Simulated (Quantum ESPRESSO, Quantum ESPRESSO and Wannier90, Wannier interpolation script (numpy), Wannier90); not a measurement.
# AlRh: Hall response under strain

Aim: follow the Hall conductivities of AlRh as the cell is strained.

Program: Quantum ESPRESSO and Wannier90. Level of theory: PBE, plane waves, spinors with spin–orbit coupling; Wannier interpolation. Results are calculated unless marked as measured.

## (1) Set-up

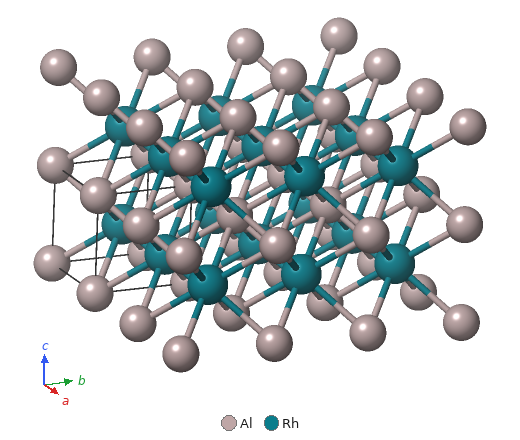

Start, viewed slightly off an axis; aluminium light grey, rhodium blue. 3×3×2 cells are drawn. Some periodic images of atoms are drawn too.

The cell is taken from the Materials Project. The cell comes from a database of computed structures and need not be a phase that has been made.

## (2) The state with spin–orbit coupling, Quantum ESPRESSO

A spin Hall current needs spin–orbit coupling here, so the states are spinors from the start. The run fixes the density and the energy scale for the windows of the Wannier step.

scf.in

```
&control
  calculation = 'scf', prefix = 'w', outdir = './tmp', pseudo_dir = './pseudo'
/
&system
  ibrav = 0, nat = 2, ntyp = 2
  ecutwfc = 75
  occupations = 'smearing', smearing = 'fd', degauss = 0.003675
  nbnd = 37
  noncolin = .true., lspinorb = .true.
/
&electrons
  conv_thr = 1e-09, mixing_beta = 0.4, mixing_mode = 'plain', electron_maxstep = 100
/
CELL_PARAMETERS angstrom
 2.97732247 0.00000000 0.00000000
 0.00000000 2.97732247 0.00000000
 0.00000000 0.00000000 2.97732247
ATOMIC_SPECIES
 Al 1.0 Al.upf
 Rh 1.0 Rh.upf
ATOMIC_POSITIONS crystal
 Al 0.00000000 0.00000000 0.00000000
 Rh 0.50000000 0.50000000 0.50000000
K_POINTS automatic
 7 7 7 0 0 0
```

On the command line:

```
OMP_NUM_THREADS=1 mpirun -n 4 pw.x -nk 4 -in scf.in > scf.out
```

The log of the run:

```text
[excerpt: banner, timings and solver notes left out]
Program PWSCF v.7.5 starts
     bravais-lattice index     =            0
     lattice parameter (alat)  =       5.6263  a.u.
     unit-cell volume          =     178.1042 (a.u.)^3
     number of atoms/cell      =            2
     number of atomic types    =            2
     number of electrons       =        20.00
     number of Kohn-Sham states=           37
[...]
Called by electrons:
     Called by c_bands:
     Called by *egterg:
     Called by h_psi:
                                        0.00s GPU  (     225 calls)
     General routines
     Parallel routines
=------------------------------------------------------------------------------=
   JOB DONE.
=------------------------------------------------------------------------------=
=------------------------------------------------------------------------------=
   JOB DONE.
=------------------------------------------------------------------------------=
[key lines of the parts left out:]
!    total energy              =    -239.35497946 Ry
the Fermi energy is    17.1984 ev
convergence has been achieved in   9 iterations
```

Run time: 6.3 s. Hardware: 4 MPI ranks of Intel Xeon 6975P-C (Granite Rapids), shared host; 24 s of CPU time.

This step gave:

```yaml
fermi_energy: 17.20 eV
```

The run, held to time reversal, converged; its Fermi energy lies at 17.20 eV on this program's zero.

## (3) Non-self-consistent run

This interface needs every point of a uniform mesh, without symmetry, and many empty states for the outer window.

nscf.in

```
&control
  calculation = 'nscf', prefix = 'w', outdir = './tmp', pseudo_dir = './pseudo', verbosity = 'low'
/
&system
  ibrav = 0, nat = 2, ntyp = 2
  ecutwfc = 75
  occupations = 'smearing', smearing = 'fd', degauss = 0.003675
  nbnd = 62
  noncolin = .true., lspinorb = .true.
  nosym = .true., noinv = .true.
/
&electrons
  conv_thr = 1e-09, mixing_beta = 0.4, mixing_mode = 'plain', electron_maxstep = 100, diago_full_acc = .true.
/
CELL_PARAMETERS angstrom
 2.97732247 0.00000000 0.00000000
 0.00000000 2.97732247 0.00000000
 0.00000000 0.00000000 2.97732247
ATOMIC_SPECIES
 Al 1.0 Al.upf
 Rh 1.0 Rh.upf
ATOMIC_POSITIONS crystal
 Al 0.00000000 0.00000000 0.00000000
 Rh 0.50000000 0.50000000 0.50000000
K_POINTS crystal
125
 0.0000000000 0.0000000000 0.0000000000 0.00800000
 0.0000000000 0.0000000000 0.2000000000 0.00800000
 0.0000000000 0.0000000000 0.4000000000 0.00800000
 ... (the rest of the uniform mesh)
```

On the command line:

```
OMP_NUM_THREADS=1 mpirun -n 4 pw.x -nk 4 -in nscf.in > nscf.out
```

The log of the run:

```text
[excerpt: banner, timings and solver notes left out]
[banner, memory and clock lines left out]
     bravais-lattice index     =            0
     lattice parameter (alat)  =       5.6263  a.u.
     unit-cell volume          =     178.1042 (a.u.)^3
     number of atoms/cell      =            2
     number of atomic types    =            2
     number of electrons       =        20.00
     number of Kohn-Sham states=           62
     kinetic-energy cutoff     =      75.0000  Ry
     charge density cutoff     =     300.0000  Ry
[...]
Dense  grid:    15515 G-vectors     FFT dimensions: (  32,  32,  32)
     The potential is recalculated from file :
     ./tmp/w.save/charge-density
     Starting wfcs are   28 randomized atomic wfcs +   34 random wfcs
     Band Structure Calculation
     End of band structure calculation
     Number of k-points >= 100: set verbosity='high' to print the bands.
     the Fermi energy is    17.3389 ev
     (compare with:    17.1984 eV, computed in scf)
     XML data file, pseudopotentials, collected wavefunctions
                                        0.00s GPU  (    1244 calls)
                                        0.00s GPU  (    1244 calls)
```

Wall time 48 s (4 MPI ranks).

## (4) Overlaps, projections and spin matrices

Overlaps between neighbouring points give spreads and the position operator; the spin matrices serve the spin current.

pw2wan.in

```
&inputpp
  outdir = './tmp', prefix = 'w', seedname = 'w'
  write_mmn = .true., write_amn = .true., write_spn = .true., spn_formatted = .true.
/
```

On the command line:

```
OMP_NUM_THREADS=1 mpirun -n 4 pw2wannier90.x -in pw2wan.in > pw2wannier90.out
```

The log of the run:

```text
[excerpt: banner, timings and solver notes left out]
[banner, memory and clock lines left out]
     Reading nscf_save data
     ./tmp/w.save/
     IMPORTANT: XC functional enforced from input :
     Exchange-correlation= PBE
                           (   1   4   3   4   0   0   0)
     Any further DFT definition will be discarded
     Please, verify this is what you really want
     Reading collected, re-writing distributed wavefunctions
      Spin CASE ( non-collinear )
  Wannier mode is: standalone
  -----------------
  *** Reading nnkp
  -----------------
[...]
0.000000    0.000000    0.000000  1  1  1    1.000000
[... cut ...]
  *** Compute  A projections
  Number of local k points =      125
  AMN calculated
  ---------------
  *** Compute  M
  ---------------
  Number of local k points =      125
  MMN calculated
  ------------------
  *** Compute  Spin
  ------------------
  Number of local k points =      125
  SPIN calculated
  *** Orbital terms are not computed
  *** SHC terms are not computed
  ----------------
  *** Write bands
  ----------------
  *** Plot info is not printed
  *** Parity info is not printed
  ------------
  *** Stop pp
  ------------
     Internal routines:
     Internal routines:
```

Wall time 12 s (4 MPI ranks).

## (5) Wannier90

The subspace is chosen for smoothness across the zone with the frozen states kept; with no localisation steps the functions are the projections of the trial orbitals on that subspace.

w.win

```
num_wann = 26
num_bands = 54
exclude_bands = 1-8
dis_win_max = 52.07
dis_froz_max = 20.2
dis_num_iter = 100
dis_conv_tol = 1e-7
dis_mix_ratio = 0.8
num_iter = 0
conv_tol = 1e-6
conv_window = 4
num_print_cycles = 50
guiding_centres = true
spinors = true
spn_formatted = true
write_u_matrices = true
begin projections
f=0.000000,0.000000,0.000000:s;p
f=0.500000,0.500000,0.500000:s;p;d
end projections
begin unit_cell_cart
ang
 2.97732247 0.00000000 0.00000000
 0.00000000 2.97732247 0.00000000
 0.00000000 0.00000000 2.97732247
end unit_cell_cart
begin atoms_frac
Al 0.00000000 0.00000000 0.00000000
Rh 0.50000000 0.50000000 0.50000000
end atoms_frac
mp_grid = 5 5 5
begin kpoints
 0.0000000000 0.0000000000 0.0000000000
 0.0000000000 0.0000000000 0.2000000000
 0.0000000000 0.0000000000 0.4000000000
 ... (the rest of the uniform mesh)
end kpoints
```

On the command line:

```
OMP_NUM_THREADS=1 mpirun -n 4 wannier90.x w > wannier90.out
```

The log of the run:

```text
[excerpt: banners, tables of k-points and intermediate centres left out]
                                    SYSTEM
                                    ------
                              Lattice Vectors (Ang)
                    a_1     2.977322   0.000000   0.000000
                    a_2     0.000000   2.977322   0.000000
                    a_3     0.000000   0.000000   2.977322
                   Unit Cell Volume:      26.39232  (Ang^3)
                        Reciprocal-Space Vectors (Ang^-1)
                    b_1     2.110348   0.000000   0.000000
[...]
 All done: wannier90 exiting
```

Read from the output:

* gauge-invariant spread: 22.29 Å²
* diagonal spread: 9.27e-5 Å²
* off-diagonal spread: 15.58 Å²
* total spread: 37.87 Å²

Interpolated by postw90 (geninterp) along a path through the zone, the model misses the run's bands near the Fermi energy by 29 meV r.m.s. (98 meV at most).

## (6) Sums over the zone

Now the model is summed over the zone. Several meshes show the convergence; the finer ones use the symmetry of the state to skip equivalent points.

A script takes Wannier90's subspace and gauge as they are, with no iterations of its own, and reads the exact spin matrices. Pairs of states closer than 0.02 eV are damped in the spin and orbital sums (the key broadening serves the optics alone). Meshes are rounded to multiples of the Wannier mesh, and the results are averaged over the point group, which imposes its zeros and equalities. The key l_leaves_out drops the listed p shells from the orbital operator. 

berry.in

```
seed = w
model = wannier90
reduce_mesh = true
fermi_energy = 17.19843
temperature = 300
threads = 4
electrons = 12
meshes = 35 35 35  70 70 70  105 105 105
outer_window = 6.21 52.07
frozen_window = 6.21 20.2
l_leaves_out = 4  # p shells of the metals
broadening = 0.05
```

On the command line:

```
python berry.py berry.in
```

The log of the run:

```text
Wannier interpolation of Berry-phase quantities

 bands 54, functions 26, k-points 125 (5 5 5), neighbours 6
 states in the outer window: 46 to 52; frozen: 12 to 14
 subspace: Omega_I = 22.2882 A^2 [...]; least singular value of the projections 2.06e-01; [...]; share on the trial orbitals 0.9777
 total spread 37.8682 A^2
   n      centre (A)                     spread (A^2)
   1    0.0000    0.0000    0.0000     1.5352
   2    0.0000    0.0000    0.0000     1.5352
   3    0.0000    0.0000    0.0000     1.5502
   4    0.0000    0.0000    0.0000     1.5502
   5    0.0000    0.0000    0.0000     1.5502
   6    0.0000    0.0000    0.0000     1.5502
[...]
sums are averaged over 96 operations of the point group (48 with time reversal)
 Fermi level of the model for 12 electrons at 300 K: 17.3029 eV (+104 meV from the typed one)
 model ready after 4 s

 anomalous Hall conductivity at the Fermi level (S/cm)
   mesh            T = 0: yz          zx          xy    |  T: yz          zx          xy       seconds   points summed
   35   35   35          0.0         0.0         0.0  |         0.0         0.0         0.0      12.1     42875
   70   70   70          0.0         0.0         0.0  |         0.0         0.0         0.0       4.3     15000
  105  105  105          0.0         0.0         0.0  |         0.0         0.0         0.0      10.0     35750
 mesh 35 35 35: spin Hall z:xy x:yz y:zx      24.1      24.1      24.1; orbital    1130.5    1130.5    1130.5; Nernst   0.000   0.000   0.000
 mesh 70 70 70: spin Hall z:xy x:yz y:zx      22.8      22.8      22.8; orbital    1130.2    1130.2    1130.2; Nernst   0.000   0.000   0.000
 mesh 105 105 105: spin Hall z:xy x:yz y:zx      23.3      23.3      23.3; orbital    1129.8    1129.8    1129.8; Nernst   0.000   0.000   0.000
 largest part removed by the averaging on the shifted mesh 35 35 35 (noise of model and mesh): ahc 0, shc 1, ohc 14

 at the Fermi level, T = 300 K: states below 12.000, density of states 0.459 /eV a cell
[...]
plasma energies xx yy zz (eV):    4.961    4.961    4.961
[...]
spin Hall conductivity ((hbar/e) S/cm); rows current, columns field
   x         0.0        0.0        0.0
             0.0        0.0       23.3
             0.0      -23.3        0.0
   y         0.0        0.0      -23.3
             0.0        0.0        0.0
            23.3        0.0        0.0
   z         0.0       23.3        0.0
           -23.3        0.0        0.0
             0.0        0.0        0.0
 orbital (atom-centred) Hall conductivity ((hbar/e) S/cm); rows current, columns field
   x         0.0        0.0        0.0
             0.0        0.0     1129.8
             0.0    -1129.8        0.0
   y         0.0        0.0    -1129.8
             0.0        0.0        0.0
          1129.8        0.0        0.0
   z         0.0     1129.8        0.0
         -1129.8        0.0        0.0
             0.0        0.0        0.0
[...]
done after 30 s
```

It took 31 s on 4 threads; peak memory 0.4 GiB.

Counting electrons on the dense mesh moves the Fermi energy by +104 meV from the typed one; the mesh and smearing of the self-consistent run and the miss of the model all enter. All sums of the script use the moved value.

The model follows the run's bands within 1.5 eV of the Fermi energy to 29 meV r.m.s. and 98 meV at worst, inside the 50 and 400 meV that were set as limits.

On the meshes from coarse to fine the spin Hall component z:xy at 300 K reads 24, 23 and 23 (hbar/e) S/cm. The value is small, and the last step changes it by about 0.5.

T = 300 K, mesh [105, 105, 105]. Table of spin Hall conductivity, z:xy = x:yz = y:zx by shift of the Fermi energy, zero at the neutral filling:

```
shift of the Fermi energy (eV)  spin Hall conductivity, z:xy = x:yz = y:zx ((hbar/e) S/cm)
                          -1.4                                                        34.4
                          -1.2                                                        27.4
                          -1.0                                                        30.7
                          -0.8                                                        51.2
                          -0.6                                                         122
                          -0.4                                                         105
                          -0.2                                                        54.7
                           0.0                                                        23.3
                           0.2                                                         2.2
                           0.4                                                       -11.5
                           0.6                                                       -21.4
                           0.8                                                       -13.9
                           1.0                                                        30.5
                           1.2                                                        61.7
                           1.4                                                        70.9
```

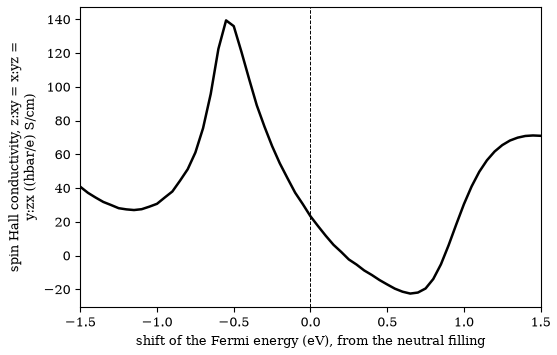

Spin Hall conductivity, z:xy = x:yz = y:zx, plotted against shift of the Fermi energy.

## (7) The state with spin–orbit coupling, Quantum ESPRESSO

The cell is changed (axial strain -0.040, counted from the unstrained cell), and the chain is run anew.

The cell differs from the one that the last finished run ended in (a 2.977 → 3.039 Å, b 2.977 → 3.039 Å, c 2.977 → 2.858 Å).

scf.in: that of step 2 with these lines changed.

```diff
@@ -14,5 +14,5 @@
 CELL_PARAMETERS angstrom
- 2.97732247 0.00000000 0.00000000
- 0.00000000 2.97732247 0.00000000
- 0.00000000 0.00000000 2.97732247
+ 3.03871702 0.00000000 0.00000000
+ 0.00000000 3.03871702 0.00000000
+ 0.00000000 0.00000000 2.85822957
 ATOMIC_SPECIES
```

On the command line:

```
OMP_NUM_THREADS=1 mpirun -n 4 pw.x -nk 4 -in scf.in > scf.out
```

The log of the run:

```text
[excerpt: banner, timings and solver notes left out]
[banner, memory and clock lines left out]
     bravais-lattice index     =            0
     lattice parameter (alat)  =       5.7423  a.u.
     unit-cell volume          =     178.1042 (a.u.)^3
     number of atoms/cell      =            2
     number of atomic types    =            2
     number of electrons       =        20.00
     number of Kohn-Sham states=           37
[...]
The total energy is F=E-TS. E is the sum of the following terms:
     one-electron contribution =     -92.21597641 Ry
     hartree contribution      =      57.80270099 Ry
     xc contribution           =     -40.25168941 Ry
     ewald contribution        =    -164.68554878 Ry
     convergence has been achieved in   9 iterations
     XML data file, charge density, pseudopotentials, collected wavefunctions
                                        0.00s GPU  (     396 calls)
                                        0.00s GPU  (     396 calls)
[key lines of the parts left out:]
!    total energy              =    -239.35113368 Ry
the Fermi energy is    17.2155 ev
```

The job ended after 10 s (4 MPI ranks; 41 s of CPU time).

Read from the output:

```
Fermi energy : 17.22 eV
```

The run, held to time reversal, converged; its Fermi energy lies at 17.22 eV on this program's zero.

## (8) Wannier90

Wannier90 is run for this member, with no localisation steps.

w.win: that of step 5 with these lines changed.

```diff
@@ -3,4 +3,4 @@
 exclude_bands = 1-8
-dis_win_max = 52.07
-dis_froz_max = 20.2
+dis_win_max = 52.33
+dis_froz_max = 20.22
 dis_num_iter = 100
@@ -22,5 +22,5 @@
 ang
- 2.97732247 0.00000000 0.00000000
- 0.00000000 2.97732247 0.00000000
- 0.00000000 0.00000000 2.97732247
+ 3.03871702 0.00000000 0.00000000
+ 0.00000000 3.03871702 0.00000000
+ 0.00000000 0.00000000 2.85822957
 end unit_cell_cart
```

On the command line:

```
OMP_NUM_THREADS=1 mpirun -n 4 wannier90.x w > wannier90.out
```

The log of the run:

```text
[excerpt: banners, tables of k-points and intermediate centres left out]
                                    SYSTEM
                                    ------
                              Lattice Vectors (Ang)
                    a_1     3.038717   0.000000   0.000000
                    a_2     0.000000   3.038717   0.000000
                    a_3     0.000000   0.000000   2.858230
                   Unit Cell Volume:      26.39232  (Ang^3)
                        Reciprocal-Space Vectors (Ang^-1)
                    b_1     2.067710   0.000000   0.000000
[...]
 All done: wannier90 exiting
```

This step gave:

```yaml
gauge_invariant_spread: 22.33 Å²
diagonal_spread: 7.87e-5 Å²
off_diagonal_spread: 15.65 Å²
total_spread: 37.98 Å²
```

Interpolated by postw90 (geninterp) along a path through the zone, the model misses the run's bands near the Fermi energy by 30 meV r.m.s. (89 meV at most).

(Part 1 of 2 ends here.)

[Logs and program files are shortened in this print: banners, set-up blocks, solver, clock and traceback lines can be left out without a mark of their own.]

[Logs are printed without paths, hosts, clocks, repeated set-up lines and the standing remarks that a program may print on its own settings, such as how far it seeks lower states.]

[Hosts, paths, dates, database ids (printed as entryN), source tags and the programs' standing remarks are cut or masked in the printed files.]

[Where a cell is said to come from a database of computed structures, the database is the Materials Project.]

[Lattice constants of own cells that a recipe calls measured were typed without a cited source.]
